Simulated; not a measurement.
## Electronic structure of Co in real space

```
CELL_PARAMETERS angstrom
-1.24859 2.17522 0.00461
2.51900 0.01260 0.01260
-0.02046 -0.02046 -4.09100
ATOMIC_POSITIONS crystal
Co 0.66667 0.33333 0.75000
Co 0.33333 0.66667 0.25000
```

Space group P-1; changed on purpose from its base cell (equal xy, yz and zx shear strains of +1 %, PAW files); computed pressure about −16 GPa in this cell; spin-polarised.

Method: DFT, PBEsol, PAW with the program's default frozen-core files, scalar-relativistic.

The density is the valence pseudo-density of a PAW calculation; it isn't the true density close to the nuclei.

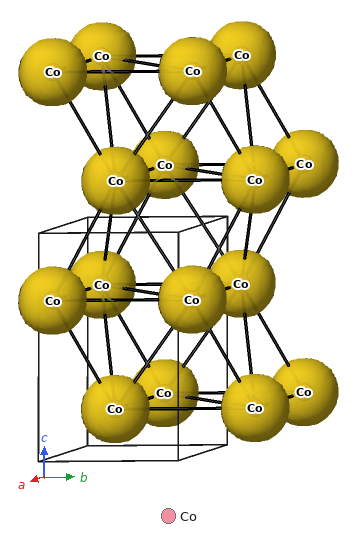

Figure 1. Isosurface of the magnetisation density (up minus down) at +0.4 e/Å³ (yellow), seen slightly off an axis. Sticks mark near contacts.

> Which atoms carry the moments, and with what signs?

The spin density sits on Co: +1.7 μB (×2) in one cell of 2 atoms: parallel moments (a ferromagnetic arrangement) in this solution. The cell of the calculation (2 atoms) carries 3.3 μB of net spin moment.

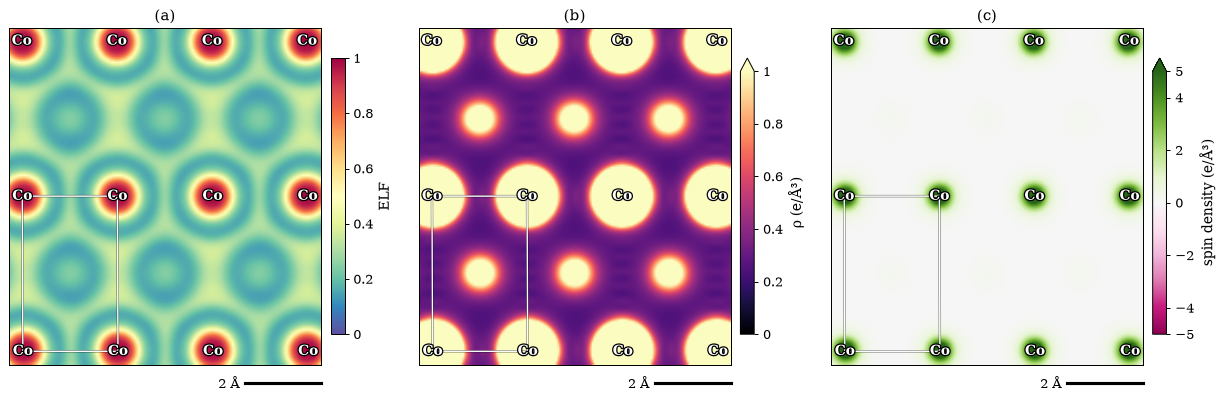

Figure 2. (a) electron localisation function; (b) valence charge density (pseudo); (c) magnetisation density (up minus down) on the (010) plane of the conventional cell.

> What do the fields say about this system?

The plane passes through Co nuclei.
Atoms just off the plane (Co, 0.7 Å away) can leave unmarked features too.
Co–Co (2.51 Å): the density is about 0.35 e/Å³ at the midpoint; the ELF is about 0.25 at the midpoint (no localised pair shows between them).
Between the atoms the lowest density in this plane is 0.25 e/Å³.
The features right at Co lie inside the PAW spheres, where the map follows smoothed inner orbitals and isn't to be read closely.

> Does the calculation give a band gap?

It is metallic or semimetallic at this level of theory: no gap opens.

Run time: the run behind this (2 atoms in its input) needed 3.3 min of wall time on one thread of Arm Neoverse V1, with a peak memory of 1.5 GiB. The command was `dft run input.yaml --threads 1 --pin off --max-ram 3072MiB --backend cpu --events-out ev --progress --plain --runs-dir out`. The host was shared with other jobs. The program was a development build.
